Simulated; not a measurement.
## Geometry relaxation of Zn3Se3F (part 1 of 3)

Zn3Se3F (slab, 7 atoms in the cell), computed with DFT PBEsol, scalar-relativistic, plane waves, PAW, spin-polarised.

The structure derives from an entry of the Crystallography Open Database. The input holds or restrains some coordinates. Forces given for the steps count only the free coordinates. It belongs to a series of runs on one base structure; here: F put at a top Zn site.

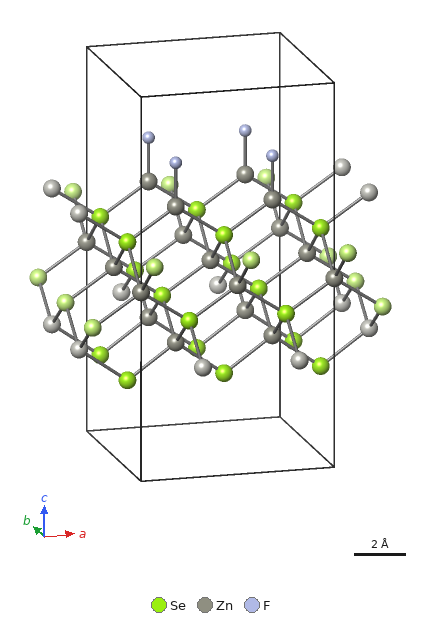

**Figure 1.** The input geometry (ball-and-stick view of the 2 × 2 repeat of the cell, with the vacuum cut short, seen slightly off an axis; neighbours outside the cell are drawn fainter). An atom can appear more than once, as a periodic image.

## The input
```yaml
crystal:
  lattice:
    - [3.9832742423, 0.0, 0.0]
    - [0.0, 3.9832742423, 0.0]
    - [0.0, 0.0, 26.0415005702]
  atoms:
    - { symbol: Se, position: [0.0, 0.5, 0.3264020818] }
    - { symbol: Zn, position: [0.5, 0.5, 0.3804811511] }
    - { symbol: Se, position: [0.5, 0.0, 0.4345602204] }
    - { symbol: Zn, position: [0.0, 0.0, 0.4849273926] }
    - { symbol: Se, position: [0.0, 0.5, 0.5444460361] }
    - { symbol: Zn, position: [0.5, 0.5, 0.5948394939] }
    - { symbol: F, position: [0.5, 0.5, 0.6639599348], spin: 1.0 }
basis:
  ecutwfc: 420
kpoints:
  mp_grid: { grid: [7, 7, 1] }
hamiltonian:
  xc: pbesol
scf:
  occupations: { method: gaussian, width: 0.05 }
output:
  forces: true
  eigenvalues: true
  populations: true
  write_density: true
  write_potential: true
  elf: true
  volumetric_format: npy
magnetization:
  spin_polarized: true
relax:
  adjacent_minimum: "off"
  f_tol: 0.03
  max_steps: 70
  constraints: [{ sites: [0, 1, 2] }]
efield:
  axis: 3
  dipole_correction: true
  ramp_width: 0.04
```

Machine: 2 threads of AMD EPYC (Zen 5), 32 GiB of memory available, shared host.

Command:
```bash
dft run input.yaml --threads 2 --pin off --max-ram 5120MiB --backend cpu --events-out ev --progress --plain --runs-dir out
```

## What the program printed
```
Engine: dft, x86_64-unknown-linux-gnu
Pseudopotentials: kind: paw
Pseudopotential: Se, paw, valence charge 16, recommended cutoff 420 eV (normal), Se.paw
Pseudopotential: Zn, paw, valence charge 12, recommended cutoff 420 eV (normal), Zn.paw
Pseudopotential: F, paw, valence charge 7, recommended cutoff 420 eV (normal), F.paw
Functional definition: PBEsol
  exchange = pbesol_x
  correlation = pbesol_c
Crystal: 7 atoms, lattice volume = 413.187 Å³
Basis set: ecut = 420 eV, 8063 PW (Γ), exchange–correlation on 54×54×360 points (8 copies of the dense FFT grid, shifted against one another)
Bands: 56, of which v1, the nominal top of the filled ones, is band 46 counted from 1 (45 counted from 0)
Symmetry: 4 space group operations
k-points: 16 of 49
Non-local potential: Se, projectors of the file, l = 0: 2, l = 1: 2, l = 2: 3, l = 3: 1
Non-local potential: Zn, projectors of the file, l = 0: 2, l = 1: 2, l = 2: 3, l = 3: 1
Non-local potential: F, projectors of the file, l = 0: 2, l = 1: 2, l = 2: 1
PAW form: soft (Blöchl's): semilocal exchange-correlation on the pseudo side does not see the compensation charge
PAW frozen core: Se, regenerated for the run's functional, and the local potential with it (the file was generated under x = pbe(κ = 0.804, μ = 0.2195149727645171), c = pbe(β = 0.06672455060314922))
PAW frozen core: Zn, regenerated for the run's functional, and the local potential with it (the file was generated under x = pbe(κ = 0.804, μ = 0.2195149727645171), c = pbe(β = 0.06672455060314922))
PAW frozen core: F, regenerated for the run's functional, and the local potential with it (the file was generated under x = pbe(κ = 0.804, μ = 0.2195149727645171), c = pbe(β = 0.06672455060314922))
PAW one-centre angular grid: Se, 590 points (default); XC on 64 Gauss nodes
PAW one-centre angular grid: Zn, 590 points (default); XC on 64 Gauss nodes
PAW one-centre angular grid: F, 110 points (default); XC on 64 Gauss nodes
Initial density: superposition of atomic densities (neutral atoms: chi_scale 0, normalization atom)
Starting moments: Σ|m| = 1 μB on 1 of 7 sites
Initial wavefunctions: pseudopotential atomic-orbital guess
Functional: x = pbesol(κ = 0.804, μ = 0.12345679012345678), c = pbesol(β = 0.046)
SCF iter   1: F=—  HF=-26919.303055 eV  |F-HF|=—  |Δ(HF+E_count)|=         —  Δρ=3.23e-2 (↑1.16e-2 ↓3.23e-2)  dr2=7.75e0  dr2_m=1.10e0  M=0.002 μB ∫|m|=0.152 μB  β_m=0.30  ethr=3.10e-3  p=0.000 e·Å  D=3.92e-7 V/Å  ΔV_dip=-0.00 eV  dr2_dipole=1.43e-1  V_vac-E_F(+/−)=6.51/6.51 eV  ⟨swp⟩=9.1  Hψ=8423  notcnv=0  defer=11
efield: sawtooth ramp at fractional position 0.9752 (placed from the atoms, in the widest stretch of the axis that holds none; the zero of the levels goes with the place), width 0.0400; the density the first Hamiltonian is built on has a dipole p = 0.000 e·Å; the dipole correction subtracts the counter field D = 3.92e-7 V/Å, which shifts the + side's vacuum level by -0.00 eV against the − side's; the planar-averaged density in the ramp window peaks in size at 2.3e-6 e/Å³
preconditioner: auto → Resta (q_TF=auto, 2.120 Å⁻¹)  ε∞=2.8  [insulator: Δε(μ)=0.087 eV  Ē_g=10.353 eV  σ=0.050 eV  W_gap=0.68  n_scr=60 (ndim 8)  ℏωp=14.0 eV  f_vac=0.602  D(μ)=0.97/eV (n_scr^D=4)  ε∞_Penn≈2.8  vacuum switching on, ρ_ref=7.8e-3 e/Å³]
spin=Collinear: Resta preconditioning applied to the charge; magnetization (m = ρ↑ − ρ↓) channel mixes plain (no charge-response kernel on spin).
SCF iter   2: F=—  HF=-26917.559447 eV  |F-HF|=—  |Δ(HF+E_count)|=    1.74e0  Δρ=1.58e-2 (↑1.25e-2 ↓1.58e-2)  dr2=1.62e0  dr2_m=5.39e-1  M=0.011 μB ∫|m|=0.152 μB  β_m=0.30  ethr=3.10e-3  p=-0.130 e·Å  D=-5.68e-2 V/Å  ΔV_dip=1.48 eV  dr2_dipole=7.08e-2  V_vac-E_F(+/−)=8.23/6.75 eV  ⟨swp⟩=2.6  Hψ=3230  notcnv=0  defer=180  κ⁻¹=1.0e0(r=1)
SCF iter   3: F=—  HF=-26917.242605 eV  |F-HF|=—  |Δ(HF+E_count)|=   3.17e-1  Δρ=1.25e-2 (↑1.25e-2 ↓7.30e-3)  dr2=2.73e0  dr2_m=1.23e-1  M=0.327 μB ∫|m|=0.404 μB  β_m=0.30  ethr=1.78e-3  p=-0.257 e·Å  D=-1.13e-1 V/Å  ΔV_dip=2.93 eV  dr2_dipole=9.60e-1  V_vac-E_F(+/−)=9.42/6.48 eV  ⟨swp⟩=2.0  Hψ=2441  notcnv=0  defer=180  κ⁻¹=2.6e-1(r=2)
SCF iter   4: F=—  HF=-26917.206495 eV  |F-HF|=—  |Δ(HF+E_count)|=   3.61e-2  Δρ=9.81e-3 (↑9.81e-3 ↓7.59e-3)  dr2=3.57e-1  dr2_m=1.99e-1  M=0.034 μB ∫|m|=0.142 μB  β_m=0.30  ethr=1.78e-3  p=-0.207 e·Å  D=-9.05e-2 V/Å  ΔV_dip=2.36 eV  dr2_dipole=3.09e-2  V_vac-E_F(+/−)=9.11/6.75 eV  ⟨swp⟩=1.1  Hψ=2084  notcnv=0  defer=180  κ⁻¹=8.1e-3(r=3)
SCF iter   5: F=—  HF=-26917.128975 eV  |F-HF|=—  |Δ(HF+E_count)|=   7.75e-2  Δρ=6.38e-3 (↑4.86e-3 ↓6.38e-3)  dr2=1.12e-1  dr2_m=1.10e-1  M=0.026 μB ∫|m|=0.116 μB  β_m=0.30  ethr=3.93e-4  p=-0.250 e·Å  D=-1.10e-1 V/Å  ΔV_dip=2.85 eV  dr2_dipole=4.05e-2  V_vac-E_F(+/−)=9.58/6.72 eV  ⟨swp⟩=2.3  Hψ=2754  notcnv=0  defer=180  κ⁻¹=2.2e-3(r=4)
SCF iter   6: F=—  HF=-26917.136614 eV  |F-HF|=—  |Δ(HF+E_count)|=   7.64e-3  Δρ=4.64e-3 (↑3.45e-3 ↓4.64e-3)  dr2=4.37e-2  dr2_m=5.89e-2  M=0.034 μB ∫|m|=0.105 μB  β_m=0.30  ethr=1.23e-4  p=-0.271 e·Å  D=-1.19e-1 V/Å  ΔV_dip=3.09 eV  dr2_dipole=1.63e-2  V_vac-E_F(+/−)=9.78/6.69 eV  ⟨swp⟩=2.2  Hψ=2155  notcnv=0  defer=177  κ⁻¹=1.4e-4(r=5)
SCF iter   7: F=—  HF=-26917.144554 eV  |F-HF|=—  |Δ(HF+E_count)|=   7.94e-3  Δρ=2.79e-3 (↑2.73e-3 ↓2.79e-3)  dr2=8.41e-4  dr2_m=2.87e-2  M=0.051 μB ∫|m|=0.108 μB  β_m=0.30  ethr=4.80e-5  p=-0.285 e·Å  D=-1.25e-1 V/Å  ΔV_dip=3.25 eV  dr2_dipole=1.84e-5  V_vac-E_F(+/−)=9.88/6.63 eV  ⟨swp⟩=2.0  Hψ=1870  notcnv=0  defer=177  κ⁻¹=9.3e-6(r=6)
SCF iter   8: F=—  HF=-26917.148964 eV  |F-HF|=—  |Δ(HF+E_count)|=   4.41e-3  Δρ=2.34e-3 (↑2.09e-3 ↓2.34e-3)  dr2=1.15e-3  dr2_m=1.85e-2  M=0.039 μB ∫|m|=0.088 μB  β_m=0.30  ethr=9.24e-7  p=-0.285 e·Å  D=-1.25e-1 V/Å  ΔV_dip=3.25 eV  dr2_dipole=4.21e-4  V_vac-E_F(+/−)=9.89/6.64 eV  ⟨swp⟩=2.7  Hψ=3264  notcnv=0  defer=176  κ⁻¹=5.1e-6(r=7)
SCF iter   9: F=—  HF=-26917.151475 eV  |F-HF|=—  |Δ(HF+E_count)|=   2.51e-3  Δρ=1.80e-3 (↑1.67e-3 ↓1.80e-3)  dr2=6.15e-4  dr2_m=1.14e-2  M=0.034 μB ∫|m|=0.075 μB  β_m=0.44  ethr=9.24e-7  p=-0.286 e·Å  D=-1.25e-1 V/Å  ΔV_dip=3.26 eV  dr2_dipole=2.64e-4  V_vac-E_F(+/−)=9.89/6.64 eV  ⟨swp⟩=2.0  Hψ=2594  notcnv=0  defer=176
Mixer restart at iter 9: flushing history
spin-set hold released at iteration 9 (site moments contracting): the magnetisation degrees of freedom join the quasi-Newton model from the next iteration; the mixer history was flushed
SCF iter  10: F=—  HF=-26917.153442 eV  |F-HF|=—  |Δ(HF+E_count)|=   1.97e-3  Δρ=1.23e-3 (↑1.23e-3 ↓9.90e-4)  dr2=2.21e-3  dr2_m=4.62e-3  M=0.033 μB ∫|m|=0.065 μB  β_m=0.51  ethr=6.76e-7  p=-0.290 e·Å  D=-1.27e-1 V/Å  ΔV_dip=3.30 eV  dr2_dipole=9.48e-4  V_vac-E_F(+/−)=9.92/6.62 eV  ⟨swp⟩=2.2  Hψ=2648  notcnv=0  defer=176  κ⁻¹=1.0e0(r=1)
density mixer auto → broyden: no gap read (density of states about μ 0.89 of a free-electron gas's, 60 screened modes)
SCF iter  11: F=—  HF=-26917.154438 eV  |F-HF|=—  |Δ(HF+E_count)|=   9.96e-4  Δρ=1.10e-3 (↑6.98e-4 ↓1.10e-3)  dr2=6.00e-3  dr2_m=2.99e-3  M=0.020 μB ∫|m|=0.047 μB  β_m=0.78  ethr=6.76e-7  p=-0.284 e·Å  D=-1.24e-1 V/Å  ΔV_dip=3.24 eV  dr2_dipole=2.75e-3  V_vac-E_F(+/−)=9.89/6.65 eV  ⟨swp⟩=2.0  Hψ=2543  notcnv=0  defer=176  κ⁻¹=5.6e-2(r=2)
SCF iter  12: F=—  HF=-26917.155213 eV  |F-HF|=—  |Δ(HF+E_count)|=   7.75e-4  Δρ=1.35e-4 (↑1.22e-4 ↓1.35e-4)  dr2=1.39e-5  dr2_m=6.02e-5  M=0.011 μB ∫|m|=0.022 μB  β_m=0.53  ethr=6.76e-7  p=-0.289 e·Å  D=-1.26e-1 V/Å  ΔV_dip=3.29 eV  dr2_dipole=2.65e-6  V_vac-E_F(+/−)=9.93/6.63 eV  ⟨swp⟩=2.5  Hψ=2801  notcnv=0  defer=176  κ⁻¹=1.3e-4(r=3)
SCF iter  13: F=—  HF=-26917.155556 eV  |F-HF|=—  |Δ(HF+E_count)|=   3.43e-4  Δρ=3.11e-5 (↑2.74e-5 ↓3.11e-5)  dr2=6.98e-6  dr2_m=2.42e-6  M=0.005 μB ∫|m|=0.009 μB  β_m=0.67  ethr=1.53e-8  p=-0.289 e·Å  D=-1.27e-1 V/Å  ΔV_dip=3.30 eV  dr2_dipole=1.60e-6  V_vac-E_F(+/−)=9.93/6.63 eV  ⟨swp⟩=25.6  Hψ=21539  notcnv=0  κ⁻¹=8.6e-5(r=4)
SCF iter  14: F=—  HF=-26917.155658 eV  |F-HF|=—  |Δ(HF+E_count)|=   1.01e-4  Δρ=1.46e-5 (↑1.15e-5 ↓1.46e-5)  dr2=8.48e-7  dr2_m=5.23e-7  M=0.003 μB ∫|m|=0.005 μB  β_m=1.20  ethr=7.67e-9  p=-0.289 e·Å  D=-1.27e-1 V/Å  ΔV_dip=3.30 eV  dr2_dipole=1.06e-7  V_vac-E_F(+/−)=9.93/6.63 eV  ⟨swp⟩=14.1  Hψ=16769  notcnv=0  κ⁻¹=4.0e-5(r=5)
SCF iter  15: F=—  HF=-26917.155690 eV  |F-HF|=—  |Δ(HF+E_count)|=   3.30e-5  Δρ=1.21e-5 (↑1.20e-5 ↓1.21e-5)  dr2=2.03e-7  dr2_m=5.16e-7  M=0.001 μB ∫|m|=0.003 μB  β_m=0.53  ethr=9.32e-10  p=-0.289 e·Å  D=-1.27e-1 V/Å  ΔV_dip=3.30 eV  dr2_dipole=4.68e-10  V_vac-E_F(+/−)=9.93/6.63 eV  ⟨swp⟩=13.0  Hψ=14294  notcnv=0  κ⁻¹=5.6e-6(r=6)
SCF iter  16: F=—  HF=-26917.155702 eV  |F-HF|=—  |Δ(HF+E_count)|=   1.13e-5  Δρ=4.64e-6 (↑4.64e-6 ↓2.46e-6)  dr2=1.23e-7  dr2_m=2.69e-8  M=0.000 μB ∫|m|=0.000 μB  β_m=1.20  ethr=2.23e-10  p=-0.289 e·Å  D=-1.27e-1 V/Å  ΔV_dip=3.30 eV  dr2_dipole=3.35e-8  V_vac-E_F(+/−)=9.93/6.63 eV  ⟨swp⟩=13.2  Hψ=14303  notcnv=0  κ⁻¹=1.7e-7(r=7)
SCF iter  17: F=-26917.155702 eV  HF=-26917.155703 eV  |F-HF|=2.72e-7  |Δ(HF+E_count)|=   7.58e-7  Δρ=3.03e-6 (↑3.03e-6 ↓8.01e-7)  dr2=2.26e-7  dr2_m=7.54e-9  M=-0.000 μB ∫|m|=0.000 μB  ethr=1.35e-10  p=-0.289 e·Å  D=-1.27e-1 V/Å  ΔV_dip=3.30 eV  dr2_dipole=9.95e-8  V_vac-E_F(+/−)=9.93/6.63 eV  ⟨swp⟩=11.9  Hψ=12866  notcnv=0
WARN: the starting moments were not kept: the SCF closed with an absolute magnetisation of 1.2e-4 μB, where they sum to 1 μB in size (1 site). That is at most 0.1 of that sum. Measured as dr2_m measures the in/out step, that magnetisation stands 1.1e-8 eV from none, at or under the dr2_threshold of 2.3e-5 eV: it is no larger than a step whose dr2_m would equal this threshold. The system may hold no moment; this SCF shows only that its start led to no more than that. To try another start: raise the starting moments (crystal.atoms[].spin, magnetization.per_species, magnetization.initial_magnetization, or on a non-collinear deck that types none of these the spinor_matrix: blocks that start its atoms; where the total moment is fixed, keep their sum and leave initial_magnetization as it is; typed ones take the place of any that the run laid by itself, positive ones on a crystal's lanthanoids without a Hubbard term where scf.initial_density.shell_occupations: [] is typed) or, if the notice of its spin-set hold's release reads "site moments contracting" or "site moments show no strong build", lengthen the hold (scf.mixing.spin_hold: { on: { confirm: 4 } }). Each may lead to a state that holds a moment. A second SCF, from the converged charge density, with the starting moments and any scf.initial_density.shell_occupations laid on it anew, would have followed, and was not run: the deck does not ask for one (magnetization.retry_lost_moments is false, the default). To let it run, set magnetization.retry_lost_moments: true and run the deck again, where that key's refused combinations let it; where memory then withholds it, that run's warning says so.
SCF 1 converged in 17 iterations: F = -26917.155702 eV  dr2 = 2.26e-7
  greatest PAW one-centre occupation: 1.000 electrons in one spin orbital (limit 2), on the Se atom at site 0 (counted from 0), in its partial waves of l = 2
relax step   1: F+E_penalty+E_count = -26917.15570226 eV  Δ(F+E_penalty+E_count) = +0.000e0 eV  max|allowed force component| = 1.465e0 eV/Å  Δτ_max = 0.0000 Å  (17 SCF iters, dr2 threshold 2.25e-5 eV, accepted)
Initial density: handed on by an earlier stage of this run
Starting moments: Σ|m| = 1 μB on 1 of 7 sites; this step starts from the density that it was given
Initial wavefunctions: those handed on with the density
iter 1 solved again at ethr=2.17e-5 eV; its pass at ethr=3.10e-3 eV (dr2=1.97e-2 eV) is discarded
```

Run time: the PBEsol relaxation behind this (7 atoms in its input) needed 1.7 min of wall time on 2 threads of AMD EPYC 9R45 (Zen 5). The machine was shared, so the time is rough. The program was a development build.
